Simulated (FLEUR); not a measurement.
**Energy of CuO along an even scaling of the cell**

System: CuO (4 atoms in the cell).
Method: Kohn-Sham DFT of a periodic cell, PBEsol, all-electron, no spin polarisation (FLEUR MaX-R8.1 (later development tree)).

The 5 runs differ only in the geometry, by an even scaling of the cell at fixed fractional positions. The structure derives from a Materials Project entry.

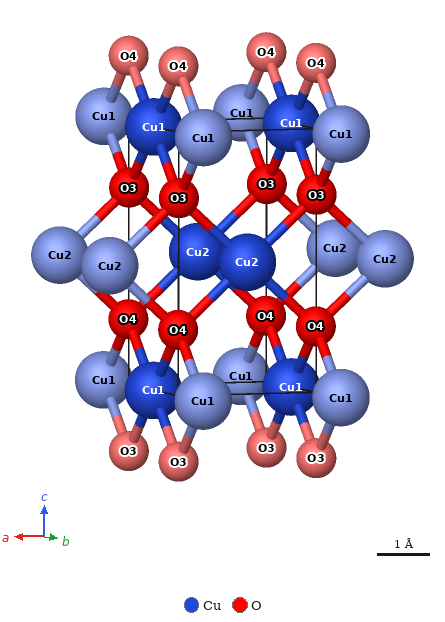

Figure 1. The structure of run 3 (ball-and-stick view of the cell of the calculation, seen at an oblique angle; neighbours outside the cell are drawn fainter; atoms are numbered from 1 in the order of the input). An atom can appear more than once, as a periodic image.

## Input of run 3
```
<?xml version="1.0" encoding="UTF-8" standalone="no"?>
<fleurInput fleurInputVersion="0.39">
   <comment>
      CuO                                                                                                 
   </comment>
   <calculationSetup>
      <cutoffs Kmax="5.27" Gmax="16.3" GmaxXC="16.3" numbands="0"/>
      <scfLoop itmax="60" minDistance="0.00001" maxIterBroyd="15" imix="Anderson" alpha="0.05" precondParam="0.0" spinf="2.0" sdNocoIR="T"/>
      <coreElectrons ctail="T" frcor="F" kcrel="0" coretail_lmax="0"/>
      <xcFunctional name="PBEs" relativisticCorrections="F"/>
      <magnetism jspins="1"/>
      <soc l_soc="F" theta="0.0" phi="0.0" spav="F"/>
      <expertModes spex="0" secvar="F"/>
      <geometryOptimization l_f="F" forcealpha="1.0" forcemix="BFGS" epsdisp="0.00001" epsforce="0.00001"/>
      <ldaU l_linMix="F" mixParam="0.05" spinf="1.0"/>
   </calculationSetup>
   <cell>
      <bzIntegration valenceElectrons="50.0" mode="hist" fermiSmearingEnergy="0.00183747">
         <kPointListSelection listName="default-1"/>
         <!-- k-points included here -->
         <xi:include xmlns:xi="http://www.w3.org/2001/XInclude" href="kpts.xml"> </xi:include>
      </bzIntegration>
      <!-- symmetry operations included here -->
      <xi:include xmlns:xi="http://www.w3.org/2001/XInclude" href="sym.xml"> </xi:include>
      <bulkLattice scale="1.0000000000">
         <bravaisMatrix>
            <row-1>    5.4414681972927115     0.0000000000000000     0.0000000000000000</row-1>
            <row-2>    0.0738368115527736     5.4410496526248124     0.0000000000000000</row-2>
            <row-3>    0.0330614885510789     0.0325881395578954     9.7818634148972290</row-3>
         </bravaisMatrix>
      </bulkLattice>
   </cell>
   <atomSpecies>
      <species name="Copper (Cu)" element="Cu" atomicNumber="29">
         <mtSphere radius="1.86" gridPoints="635" logIncrement="0.019"/>
         <atomicCutoffs lmax="8" lnonsphr="8"/>
         <electronConfig flipSpins="F">
            <coreConfig>(1s1/2) (2s1/2) (2p1/2) (2p3/2)</coreConfig>
            <valenceConfig>(3s1/2) (3p1/2) (3p3/2) (4s1/2) (3d3/2) (3d5/2)</valenceConfig>
            <stateOccupation state="(4s1/2)" spinUp="0.500000" spinDown="0.500000"/>
         </electronConfig>
         <energyParameters s="4" p="4" d="3" f="4"/>
         <lo type="SCLO" l="0" n="3" eDeriv="0"/>
         <lo type="SCLO" l="1" n="3" eDeriv="0"/>
         <lo type="SCLO" l="1" n="3" eDeriv="1"/>
         <lo type="SCLO" l="2" n="3" eDeriv="2"/>
         <lo type="SCLO" l="3" n="4" eDeriv="2"/>
      </species>
      <species name="Oxygen (O)" element="O" atomicNumber="8">
         <mtSphere radius="1.42" gridPoints="487" logIncrement="0.022"/>
         <atomicCutoffs lmax="8" lnonsphr="8"/>
         <electronConfig flipSpins="F">
            <coreConfig>(1s1/2)</coreConfig>
            <valenceConfig>(2s1/2) (2p1/2) (2p3/2)</valenceConfig>
            <stateOccupation state="(2p1/2)" spinUp="0.666667" spinDown="0.666667"/>
            <stateOccupation state="(2p3/2)" spinUp="1.333333" spinDown="1.333333"/>
         </electronConfig>
         <energyParameters s="2" p="2" d="3" f="4"/>
         <lo type="SCLO" l="0" n="2" eDeriv="2"/>
         <lo type="SCLO" l="1" n="2" eDeriv="2"/>
         <lo type="SCLO" l="2" n="3" eDeriv="2"/>
      </species>
   </atomSpecies>
   <atomGroups>
      <atomGroup species="Copper (Cu)">
         <relPos label="                   1">.0000000000 1.000/2.000 .0000000000</relPos>
         <force calculate="T" relaxXYZ="TTT"/>
      </atomGroup>
      <atomGroup species="Copper (Cu)">
         <relPos label="                   2">1.000/2.000 .0000000000 1.000/2.000</relPos>
         <force calculate="T" relaxXYZ="TTT"/>
      </atomGroup>
      <atomGroup species="Oxygen (O)">
         <relPos label="                   3">-.0015760300 .0016717800 -.2501129000</relPos>
         <relPos label="                   4">.0015760300 -.0016717800 .2501129000</relPos>
         <force calculate="T" relaxXYZ="TTT"/>
      </atomGroup>
   </atomGroups>
   <output dos="F" band="F" slice="F">
      <checks vchk="F" cdinf="F"/>
      <bandDOS minEnergy="-.5*Htr" maxEnergy="0.5*Htr" sigma="0.015" storeEVData="T"/>
      <vacuumDOS vacdos="F" integ="F" star="F" nstars="0" locx1="0.0" locy1="0.0" locx2="0.0" locy2="0.0" nstm="0" tworkf="0.0"/>
      <unfoldingBand unfoldBand="F" supercellX="1" supercellY="1" supercellZ="1"/>
      <plotting iplot="0" polar="F">
         <plot TwoD="T" vec1="  1.0  0.0  0.0" vec2="  0.0  1.0  0.0" vec3="  0.0  0.0  1.0" zero="  0.0  0.0  0.0" file="plot"/>
      </plotting>
      <chargeDensitySlicing numkpt="0" minEigenval="0.0" maxEigenval="0.0" nnne="0" pallst="F"/>
      <specialOutput eonly="F"/>
      <moessbauerParams electricFieldGradient="T" isomerShift="T" coreHyperfine="T" valenceHyperfine="T"/>
      <magneticCircularDichroism mcd="F" energyLo="-10.0" energyUp="0.0"/>
   </output>
  <!-- We include the file relax.xml here to enable relaxations (see documentation) -->
  <xi:include xmlns:xi="http://www.w3.org/2001/XInclude" href="relax.xml"> <xi:fallback/> </xi:include>
</fleurInput>
```

Command:
```bash
inpgen -f crystal.txt -profile fastHighL; fleur_MPI
```

Lattice vectors (Å) and fractional positions of run 3:
```
   2.879501    0.000000    0.000000
   0.039073    2.879279    0.000000
   0.017495    0.017245    5.176339
Cu -0.000000  0.500000  0.000000
Cu  0.500000  0.000000  0.500000
O   0.998424  0.001672  0.749887
O   0.001576  0.998328  0.250113
```

Run 2 has the same physical settings and fractional positions; its lattice vectors (Å) are:
```
   2.840584    0.000000    0.000000
   0.038545    2.840366    0.000000
   0.017259    0.017012    5.106380
```

## Results, with one run withheld

| run | volume per atom (Å³) | free energy per atom, from the lowest run given (meV) |
| --- | --- | --- |
| 1 | 10.085 | 14.12 |
| 2 | 10.300 | ? |
| 3 | 10.729 | 0.00 |
| 4 | 11.158 | 13.68 |
| 5 | 11.373 | 26.06 |

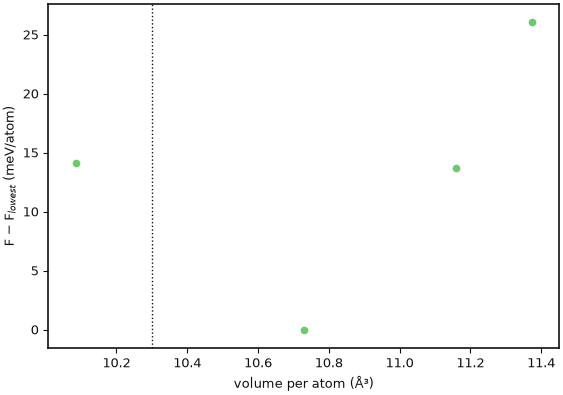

Figure 2. Free energy per atom of the runs given; the dotted line marks run 2.

Estimate the energy of run 2 from the others.

A quadratic polynomial in V^(−2/3) (the Birch–Murnaghan form), fitted to the 4 runs given, misses them by at most 0.05 meV per atom. With x = V^(−2/3) − 0.20445 Å⁻², it reads F = 1.4921 − 1646.3 x + 3.0026e+05 x² (meV per atom). At run 2 it gives 4.16 meV per atom, and the run itself gives 4.02. The fit has its minimum at 10.603 Å³ per atom, where V d²F/dV² gives 173 GPa. Cell shape and fractional positions are held, so this is the stiffness under even scaling; the relaxed bulk modulus wasn't computed.

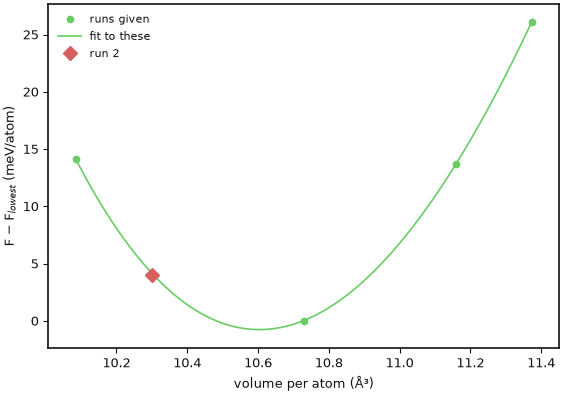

Figure 3. The fit and the withheld run.

## Output (run 2)
```
Welcome to FLEUR        (www.flapw.de)
      MaX-Release 8.1          (www.max-centre.eu)

 ========== k-point set info ==========
 Selected k-point list: default-1
 k-point list type: mesh
 9 x 9 x 5
 Number of k points: 203

 ------------Calculation Setup---------------------------
 Number of MPI-tasks      :            1
 Number of PE/node        :            1
 Number of OMP-threads    :            1
 Most efficient MPI parallelization for:
           1           7          29         203
 Additional eigenvalue parallelization possible
 Number of basis functions:          841
 Approximate size of matrices (H+S) per k-point:         0.011 GB
 --------------------------------------------------------

 Iteration:     1   Distance:      49.18296393 me/bohr^3

 Iteration:     2   Distance:      37.22630186 me/bohr^3

 Iteration:     3   Distance:      15.53955524 me/bohr^3

 Iteration:     4   Distance:      12.22973353 me/bohr^3

 Iteration:     5   Distance:       6.90577964 me/bohr^3

 Iteration:     6   Distance:       5.43858453 me/bohr^3

 Iteration:     7   Distance:       1.30828270 me/bohr^3

 Iteration:     8   Distance:       0.92122306 me/bohr^3

 Iteration:     9   Distance:       0.92264427 me/bohr^3

 Iteration:    10   Distance:       0.12148778 me/bohr^3

 Iteration:    11   Distance:       0.08420318 me/bohr^3

 Iteration:    12   Distance:       0.00602205 me/bohr^3

 Iteration:    13   Distance:       0.00538122 me/bohr^3

 Iteration:    14   Distance:       0.00111004 me/bohr^3

 Iteration:    15   Distance:       0.00064887 me/bohr^3

 Iteration:    16   Distance:       0.00042325 me/bohr^3

 Iteration:    17   Distance:       0.00033666 me/bohr^3

 Iteration:    18   Distance:       0.00026253 me/bohr^3

 Iteration:    19   Distance:       0.00007237 me/bohr^3

 Iteration:    20   Distance:       0.00002372 me/bohr^3

 Iteration:    21   Distance:       0.00000330 me/bohr^3

 ********************************************************************
 Run finished successfully
 Stop message:
   all done
 ********************************************************************
```

Notes: The run has no spin polarisation, so a magnetic state may lie lower.

Time and hardware: 5 timed runs behind this (PBEsol equation of state; inputs of 4 atoms) needed 15 to 20 min of wall time each (median 17 min), on one thread of Arm Neoverse V2. The hosts were shared with other jobs, which can slow a run.
